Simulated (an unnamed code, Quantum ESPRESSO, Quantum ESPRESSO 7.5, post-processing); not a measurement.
# Zn(0001), 4 layers against a metal electrode

How does the Fermi level of Zn(0001), 4 layers move as charge is added against a counter-electrode?

Method: plane-wave DFT, PBEsol, GBRV ultrasoft pseudopotentials (geometry by the unnamed code with PAW datasets; geometry under PBE), in Quantum ESPRESSO 7.5.

The experiments to compare with:

“Anisotropic work function of elemental crystals” (2019, arxiv:1902.07811) quotes from earlier work for Zn (polycrystalline sample, no single face): work function, loosely compared (polycrystalline sample, no single face) 4.33 eV.

Report form: the programs' logs are mostly left out.

### Step 1. Set-up

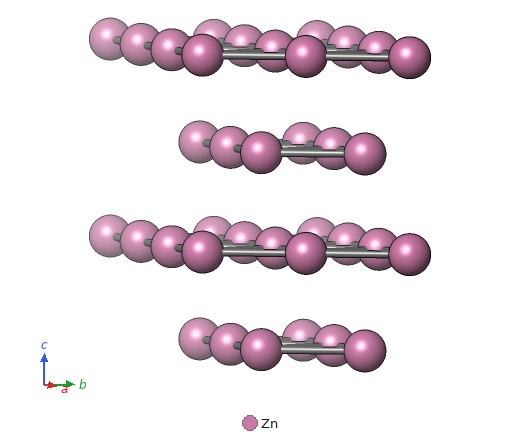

Start, viewed from the side, with the c axis up; zinc pink. 3×2×1 cells are drawn. Some periodic images of atoms are drawn too.

The cell holds 4 atoms: 4 Zn. Its edges and angles: a = 2.660 Å, b = 2.660 Å, c = 22.405 Å, α = 90.0°, β = 90.0°, γ = 60.0°. It derives from Zn. Vacuum lies along c.

### Step 2. Relaxation with the unnamed code

The geometry comes first, from a plane-wave PAW code, so that the later runs on this slab share one structure.

Contents of input.yaml:

```yaml
crystal:
  lattice:
    - [2.66, 0.0, 0.0]
    - [1.33, 2.3036275741, 0.0]
    - [0.0, 0.0, 22.40544]
  atoms:
    - { symbol: Zn, position: [0.6666666667, 0.6666666667, 0.3347401345] }
    - { symbol: Zn, position: [0.0, 0.0, 0.4449133782] }
    - { symbol: Zn, position: [0.6666666667, 0.6666666667, 0.5550866218] }
    - { symbol: Zn, position: [0.0, 0.0, 0.6652598655] }
kpoints:
  mp_grid: { grid: [12, 12, 1] }
hamiltonian:
  xc: pbe
scf:
  occupations: { method: fermi_dirac, width: 0.1 }
  convergence: { dr2_threshold: 1.0e-08 }
efield:
  axis: 3
  dipole_correction: true
  ramp_position: 0.97
  ramp_width: 0.04
relax:
  f_tol: 0.01
  constraints: [{ sites: [0, 1] }]
output:
  write_potential: true
  write_density: true
  volumetric_format: npy
```

The run is started by

```sh
$ dft run input.yaml --threads 4 --pin off --max-ram 8192MiB --backend cpu --events-out ev --progress --plain --runs-dir out
```

The job ended after 3.9 s (4 threads of Arm Neoverse V2, shared host; peak memory 0.41 GiB; 15 s of CPU time).

Relaxation path:

```tsv
step	energy less that of the first step (eV)	largest force component (eV/Å)
1	0.0000	0.0281
2	-0.0003	0.0056
```

The atoms that moved most (Å):

```tsv
atom	dx	dy	dz	length
Zn4	0.000	0.000	0.018	0.018
```

The relaxed structure:

```cif
data_structure
_symmetry_space_group_name_H-M 'P 1'
_symmetry_Int_Tables_number 1
_cell_length_a 2.6600
_cell_length_b 2.6600
_cell_length_c 22.4054
_cell_angle_alpha 90.000
_cell_angle_beta 90.000
_cell_angle_gamma 60.000
_cell_volume 137.29
loop_
_atom_site_label
_atom_site_type_symbol
_atom_site_fract_x
_atom_site_fract_y
_atom_site_fract_z
_atom_site_occupancy
Zn1 Zn 0.66667 0.66667 0.33474 1
Zn2 Zn 0.00000 0.00000 0.44491 1
Zn3 Zn 0.66667 0.66667 0.55513 1
Zn4 Zn 0.00000 0.00000 0.66607 1
```

 Held were the atoms numbered 1 and 2; the forces quoted are those on the free ones.

Numbers from this step:

* free energy: -13275.9110 eV
* energy at zero smearing: -13275.8934 eV
* smearing term TS: 0.03525 eV
* Fermi energy: 2.812 eV
* symmetry operations: 6
* work function of the upper face: 3.873 eV
* work function of the lower face: 3.883 eV
* dipole along the normal: 3.19e-4 e·Å

### Step 3. SCF with pw.x: charge -0.0184 e

ESM with bc3 puts vacuum below and a metal electrode at the cell's upper end, z = c/2, which holds the counter charge and sets the zero of potential. tot_charge counts missing electrons, so a negative value adds electrons. The energies and forces that the log prints for charged cells are not used here.

Level of this step: plane-wave DFT, PBEsol, GBRV ultrasoft pseudopotentials (Quantum ESPRESSO 7.5).

Contents of q0.in:

```
&control
  prefix = 'q0'
  outdir = './out'
  pseudo_dir = './pseudo'
  calculation = 'scf'
  tprnfor = .true.
/
&system
  ibrav = 0
  nat = 4
  ntyp = 1
  ecutwfc = 40
  ecutrho = 200
  occupations = 'smearing'
  smearing = 'mv'
  degauss = 0.02
  assume_isolated = 'esm'
  esm_bc = 'bc3'
  tot_charge = -0.0184
/
&electrons
  conv_thr = 1e-08
  mixing_beta = 0.4
  electron_maxstep = 120
  mixing_mode = 'local-TF'
/
ATOMIC_SPECIES
  Zn  65.3800  zn_pbesol_v1.uspp.F.UPF
CELL_PARAMETERS angstrom
  2.66000000001928 0.00000000000000 0.00000000000000
  1.33000000000964 2.30362757408330 0.00000000000000
  0.00000000000000 0.00000000000000 22.40544000000000
ATOMIC_POSITIONS crystal
  Zn  0.666666666667 0.666666666667 -0.054085422213
  Zn  0.000000000000 0.000000000000 0.056087821487
  Zn  0.666666666667 0.666666666667 0.166305274629
  Zn  -0.000000000000 0.000000000000 0.277245511906
K_POINTS automatic
  12 12 1 0 0 0
```

The run is started by

```sh
$ OMP_NUM_THREADS=1 mpirun -n 4 pw.x -nk 4 -in q0.in > q0.out
```

This step gave:

* Fermi energy: -2.086 eV
* vacuum line at the lower end of the cell, over the Fermi level: 3.955 eV
* slope of the potential above: -0.5403 eV/Å
* vacuum line at the upper end of the cell, over the Fermi level: 2.087 eV

The potential energy, planar mean oscillates, so the rows of the table below give means over windows of 2.57 Å about each position, cut where the curve ends. Its maxima inside the range that stand out by 2 % of the span (Å: eV): 0.0: 0.614, 2.5: 0.559, 5.0: 0.665, 8.4: 3.41. Its minima: -1.2: -15.2, 1.3: -15.5, 3.7: -15.5, 6.2: -15.3.

Electrostatic potential energy of an electron; zero at the Fermi level. Potential energy, planar mean against z; means over each step:

```tsv
z (Å)	potential energy, planar mean (eV)
-9.91	3.95
-7.34	3.95
-4.77	3.93
-2.20	-3.25
0.37	-6.85
2.94	-6.82
5.51	-6.54
8.08	2.08
10.65	2.61
```

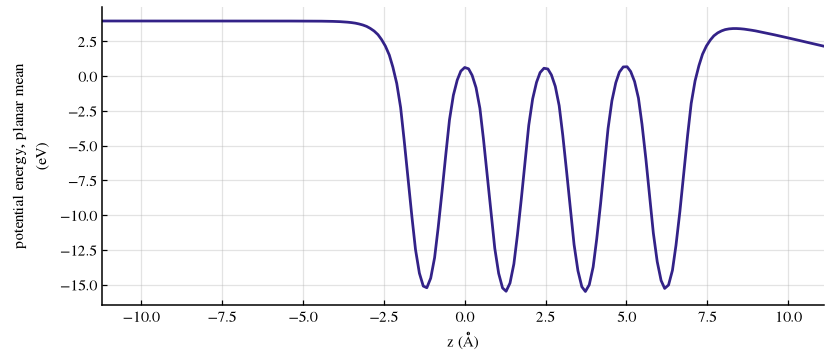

Potential energy, planar mean, plotted against z.

The run needed 21 iterations to bring the estimated error under 1e-08 Ry.

Inside the slab this potential holds the local part of the pseudopotentials, which can be repulsive at the nuclei; only its value in the vacuum has a meaning of its own.

Gauss's law asks for a slope of 180.95 q/A = -0.543 eV/Å in the gap; the run gives -0.540.

### Step 4. SCF with pw.x: charge -0.0092 e

The charge is stepped; where the run before has converged, its density is the start.

q1.in, as its differences from the input of step 3:

```diff
@@ -1,3 +1,3 @@
 &control
-  prefix = 'q0'
+  prefix = 'q1'
   outdir = './out'
@@ -18,3 +18,3 @@
   esm_bc = 'bc3'
-  tot_charge = -0.0184
+  tot_charge = -0.0092
 /
@@ -25,2 +25,3 @@
   mixing_mode = 'local-TF'
+  startingpot = 'file'
 /
```

The run is started by

```sh
$ cp -r out/q0.save out/q1.save
$ OMP_NUM_THREADS=1 mpirun -n 4 pw.x -nk 4 -in q1.in > q1.out
```

Read from the output:

* Fermi energy: -3.012 eV
* vacuum line at the lower end of the cell, over the Fermi level: 3.965 eV
* slope of the potential above: -0.2696 eV/Å
* vacuum line at the upper end of the cell, over the Fermi level: 3.013 eV

The electrode's potential over the Fermi level goes from 2.087 to 3.013 eV, the far face's from 3.955 to 3.965 eV.

### Step 5. Ground state

q2.in, as its differences from the input of step 4:

```diff
@@ -1,3 +1,3 @@
 &control
-  prefix = 'q1'
+  prefix = 'q2'
   outdir = './out'
@@ -18,3 +18,3 @@
   esm_bc = 'bc3'
-  tot_charge = -0.0092
+  tot_charge = 0.0
 /
```

The run is started by

```sh
$ cp -r out/q1.save out/q2.save
$ OMP_NUM_THREADS=1 mpirun -n 4 pw.x -nk 4 -in q2.in > q2.out
```

This step gave:

* Fermi energy: -3.957 eV
* vacuum line at the lower end of the cell, over the Fermi level: 3.967 eV
* slope of the potential above: 0.001426 eV/Å
* vacuum line at the upper end of the cell, over the Fermi level: 3.958 eV

The run needed 15 iterations to bring the estimated error under 1e-08 Ry.

The electrode's potential over the Fermi level goes from 3.013 to 3.958 eV, the far face's from 3.965 to 3.967 eV.

### Step 6. Ground state: charge 0.0092 e

q3.in, as its differences from the input of step 5:

```diff
@@ -1,3 +1,3 @@
 &control
-  prefix = 'q2'
+  prefix = 'q3'
   outdir = './out'
@@ -18,3 +18,3 @@
   esm_bc = 'bc3'
-  tot_charge = 0.0
+  tot_charge = 0.0092
 /
```

The run is started by

```sh
$ cp -r out/q2.save out/q3.save
$ OMP_NUM_THREADS=1 mpirun -n 4 pw.x -nk 4 -in q3.in > q3.out
```

This step gave:

| Property | Result |
| --- | --- |
| Fermi energy | -4.917 eV |
| vacuum line at the lower end of the cell, over the Fermi level | 3.987 eV |
| slope of the potential above | 0.2726 eV/Å |
| vacuum line at the upper end of the cell, over the Fermi level | 4.917 eV |

The electrode's potential over the Fermi level goes from 3.958 to 4.917 eV, the far face's from 3.967 to 3.987 eV.

### Step 7. Self-consistent run: charge 0.0184 e

q4.in, as its differences from the input of step 6:

```diff
@@ -1,3 +1,3 @@
 &control
-  prefix = 'q3'
+  prefix = 'q4'
   outdir = './out'
@@ -18,3 +18,3 @@
   esm_bc = 'bc3'
-  tot_charge = 0.0092
+  tot_charge = 0.0184
 /
```

The run is started by

```sh
$ cp -r out/q3.save out/q4.save
$ OMP_NUM_THREADS=1 mpirun -n 4 pw.x -nk 4 -in q4.in > q4.out
```

Read from the output:

- Fermi energy: -5.890 eV
- vacuum line at the lower end of the cell, over the Fermi level: 3.988 eV
- slope of the potential above: 0.5439 eV/Å
- vacuum line at the upper end of the cell, over the Fermi level: 5.889 eV

The electrode's potential over the Fermi level goes from 4.917 to 5.889 eV, the far face's from 3.987 to 3.988 eV.

### Step 8. SCF with pw.x: charge 0.0368 e

q5.in, as its differences from the input of step 7:

```diff
@@ -1,3 +1,3 @@
 &control
-  prefix = 'q4'
+  prefix = 'q5'
   outdir = './out'
@@ -18,3 +18,3 @@
   esm_bc = 'bc3'
-  tot_charge = 0.0184
+  tot_charge = 0.0368
 /
```

The run is started by

```sh
$ cp -r out/q4.save out/q5.save
$ OMP_NUM_THREADS=1 mpirun -n 4 pw.x -nk 4 -in q5.in > q5.out
```

Read from the output:

| Quantity | Value |
| --- | --- |
| Fermi energy | -7.869 eV |
| vacuum line at the lower end of the cell, over the Fermi level | 4.015 eV |
| slope of the potential above | 1.087 eV/Å |
| vacuum line at the upper end of the cell, over the Fermi level | 7.868 eV |

The electrode's potential over the Fermi level goes from 5.889 to 7.868 eV, the far face's from 3.988 to 4.015 eV.

Gauss's law asks for a slope of 180.95 q/A = 1.087 eV/Å in the gap; the run gives 1.087.

Each curve counts from the Fermi level of its own run.

The potential energy (potential at -0.0184 e) oscillates, so the rows of the table below give means over windows of 2.57 Å about each position, cut where the curve ends. Its maxima inside the range that stand out by 2 % of the span (Å: eV): 0.0: 0.614, 2.5: 0.559, 5.0: 0.665, 8.4: 3.41. Its minima: -1.2: -15.2, 1.3: -15.5, 3.7: -15.5, 6.2: -15.3.

The runs together. Table of potential energy by z; means over each step:

```tsv
z (Å)	potential at -0.0184 e (eV)	potential at -0.0092 e (eV)	potential at 0 e (eV)	potential at 0.0092 e (eV)	potential at 0.0184 e (eV)	potential at 0.0368 e (eV)
-9.91	3.95	3.96	3.97	3.99	3.99	4.01
-7.34	3.95	3.96	3.97	3.99	3.99	4.01
-4.77	3.93	3.95	3.95	3.97	3.97	4.00
-2.20	-3.25	-3.24	-3.24	-3.23	-3.23	-3.21
0.37	-6.85	-6.85	-6.85	-6.84	-6.85	-6.84
2.94	-6.82	-6.81	-6.81	-6.81	-6.81	-6.80
5.51	-6.54	-6.54	-6.53	-6.52	-6.51	-6.49
8.08	2.08	2.24	2.41	2.58	2.76	3.15
10.65	2.61	3.28	3.95	4.65	5.36	6.80
```

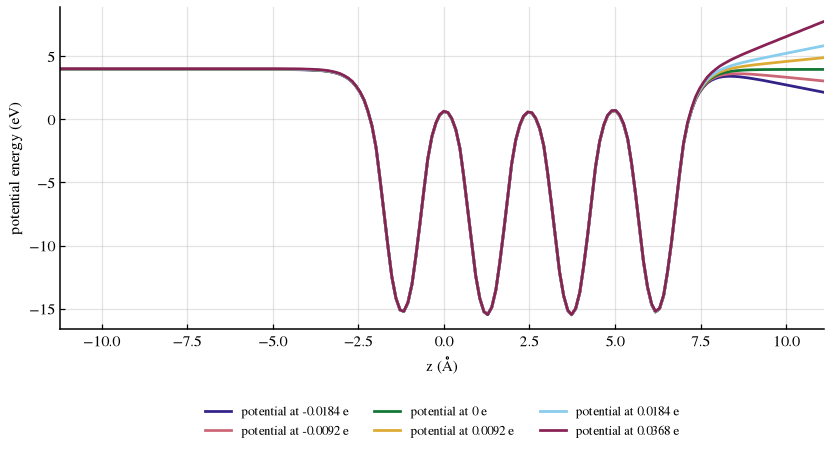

Potential energy against z.

### Step 9. Potential against charge, and the capacitance

This step gave:

```
mean capacitance (straight-line fit) : 2.495 μF/cm²
effective gap ε₀/C                   : 3.549 Å
```

Table of electrode's potential less the Fermi level by charge of the slab:

```tsv
charge of the slab (1e13 e/cm²)	electrode's potential less the Fermi level (eV)
-3.00	2.09
-1.50	3.01
0.00	3.96
1.50	4.92
3.00	5.89
6.01	7.87
```

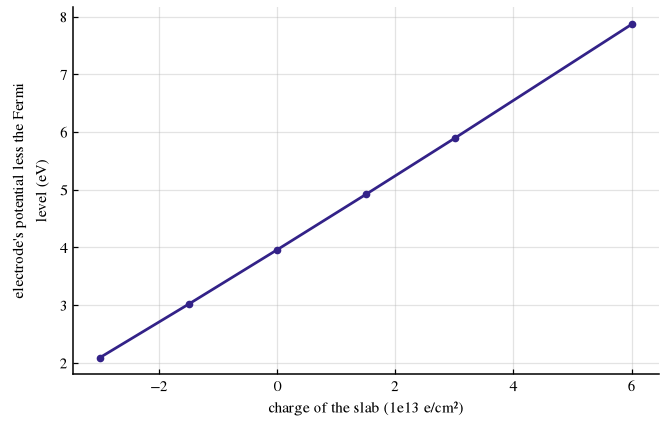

Electrode's potential less the Fermi level against charge of the slab.

Table of differential capacitance by charge of the slab:

```tsv
charge of the slab (1e13 e/cm²)	differential capacitance (μF/cm²)
-2.25	2.60
-0.75	2.55
0.75	2.51
2.25	2.47
4.50	2.43
```

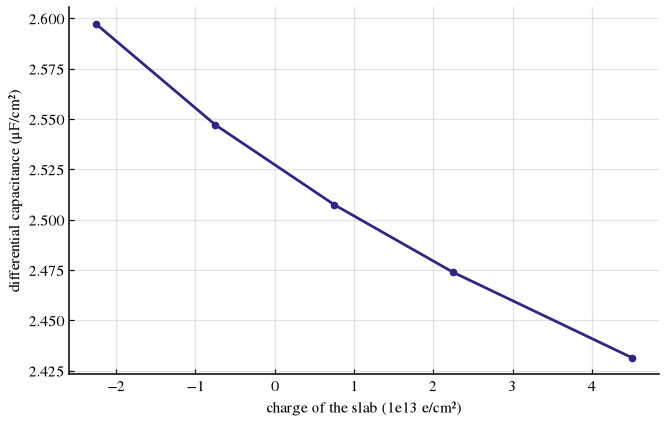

Differential capacitance, plotted against charge of the slab.

### Step 10. Self-consistent run: constant Fermi level -5.5 eV

GC-SCF turns the question round: the Fermi level is set (gcscf_mu, against the electrode) and the charge is found.

mu0.in, as its differences from the input of step 8:

```diff
@@ -1,3 +1,3 @@
 &control
-  prefix = 'q5'
+  prefix = 'mu0'
   outdir = './out'
@@ -18,10 +18,14 @@
   esm_bc = 'bc3'
-  tot_charge = 0.0368
+  lgcscf = .true.
+  gcscf_mu = -5.5
+  gcscf_conv_thr = 0.001
 /
 &electrons
-  conv_thr = 1e-08
-  mixing_beta = 0.4
-  electron_maxstep = 120
-  mixing_mode = 'local-TF'
-  startingpot = 'file'
+  conv_thr = 1e-09
+  mixing_beta = 0.2
+  electron_maxstep = 160
+  mixing_mode = 'TF'
+  diagonalization = 'rmm-davidson'
+  diago_rmm_conv = .false.
+  diago_full_acc = .true.
 /
```

The run is started by

```sh
$ OMP_NUM_THREADS=1 mpirun -n 4 pw.x -nk 4 -in mu0.in > mu0.out
```

Read from the output:

| Property | Result |
| --- | --- |
| Fermi energy | -5.500 eV |
| charge found by GC-SCF | 0.01474 e |
| vacuum line at the lower end of the cell, over the Fermi level | 3.983 eV |
| slope of the potential above | 0.4359 eV/Å |
| vacuum line at the upper end of the cell, over the Fermi level | 5.499 eV |

The potential energy, planar mean oscillates, so the rows of the table below give means over windows of 2 Å about each position, cut where the curve ends. Its maxima inside the range that stand out by 2 % of the span (Å: eV): 0.0: 0.627, 2.5: 0.569, 5.0: 0.684. Its minima: -1.2: -15.2, 1.3: -15.5, 3.7: -15.5, 6.2: -15.2.

Electrostatic potential energy of an electron; zero at the Fermi level. The potential energy, planar mean by z; means over each step:

```tsv
z (Å)	potential energy, planar mean (eV)
-10	3.98
-8	3.98
-6	3.98
-4	3.90
-2	-4.53
0	-4.73
2	-6.21
4	-8.00
6	-7.98
8	3.08
10	4.97
```

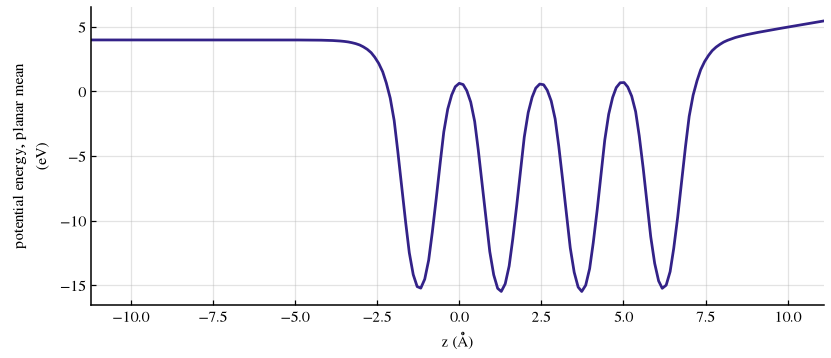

Potential energy, planar mean, plotted against z.

Gauss's law asks for a slope of 180.95 q/A = 0.435 eV/Å in the gap; the run gives 0.436.

### Step 11. Self-consistent run: constant Fermi level -5.0 eV

mu1.in, as its differences from the input of step 10:

```diff
@@ -1,3 +1,3 @@
 &control
-  prefix = 'mu0'
+  prefix = 'mu1'
   outdir = './out'
@@ -19,3 +19,3 @@
   lgcscf = .true.
-  gcscf_mu = -5.5
+  gcscf_mu = -5.0
   gcscf_conv_thr = 0.001
```

The run is started by

```sh
$ OMP_NUM_THREADS=1 mpirun -n 4 pw.x -nk 4 -in mu1.in > mu1.out
```

Numbers from this step:

- Fermi energy: -5.000 eV
- charge found by GC-SCF: 0.009987 e
- vacuum line at the lower end of the cell, over the Fermi level: 3.985 eV
- slope of the potential above: 0.2958 eV/Å
- vacuum line at the upper end of the cell, over the Fermi level: 5.000 eV

Gauss's law asks for a slope of 180.95 q/A = 0.295 eV/Å in the gap; the run gives 0.296.

### Step 12. SCF with pw.x: between two electrodes with a field of 0.002 Ry/bohr

bc2 puts electrodes at both ends of the cell; esm_efield times the cell length sets the bias between them, and the slab stays neutral.

Contents of bc2.in:

```
&control
  prefix = 'bc2'
  outdir = './out'
  pseudo_dir = './pseudo'
  calculation = 'scf'
  tprnfor = .true.
/
&system
  ibrav = 0
  nat = 4
  ntyp = 1
  ecutwfc = 40
  ecutrho = 200
  occupations = 'smearing'
  smearing = 'mv'
  degauss = 0.02
  assume_isolated = 'esm'
  esm_bc = 'bc2'
  esm_efield = 0.002
/
&electrons
  conv_thr = 1e-07
  mixing_beta = 0.4
  electron_maxstep = 120
  mixing_mode = 'local-TF'
/
ATOMIC_SPECIES
  Zn  65.3800  zn_pbesol_v1.uspp.F.UPF
CELL_PARAMETERS angstrom
  2.66000000001928 0.00000000000000 0.00000000000000
  1.33000000000964 2.30362757408330 0.00000000000000
  0.00000000000000 0.00000000000000 22.40544000000000
ATOMIC_POSITIONS crystal
  Zn  0.666666666667 0.666666666667 -0.165665467059
  Zn  0.000000000000 0.000000000000 -0.055492223359
  Zn  0.666666666667 0.666666666667 0.054725229783
  Zn  -0.000000000000 0.000000000000 0.165665467059
K_POINTS automatic
  12 12 1 0 0 0
```

The run is started by

```sh
$ OMP_NUM_THREADS=1 mpirun -n 4 pw.x -nk 4 -in bc2.in > bc2.out
```

Numbers from this step:

* Fermi energy: -3.391 eV
* slope of the potential below: -0.09565 eV/Å
* vacuum line at the lower end of the cell, over the Fermi level: 4.543 eV
* slope of the potential above: -0.09542 eV/Å
* vacuum line at the upper end of the cell, over the Fermi level: 3.391 eV

(Part 1 of 2 ends here.)

[Logs are printed without paths, hosts, clocks, repeated set-up lines and the standing remarks that a program may print on its own settings, such as how far it seeks lower states.]

[Hosts, paths, dates, database ids (printed as entryN), source tags and the programs' standing remarks are cut or masked in the printed files.]

[Maps of the electrostatic potential energy from the unnamed code leave out the sawtooth potential of an applied field or a dipole correction, so their vacuum need not be flat; planar profiles and work functions include it.]
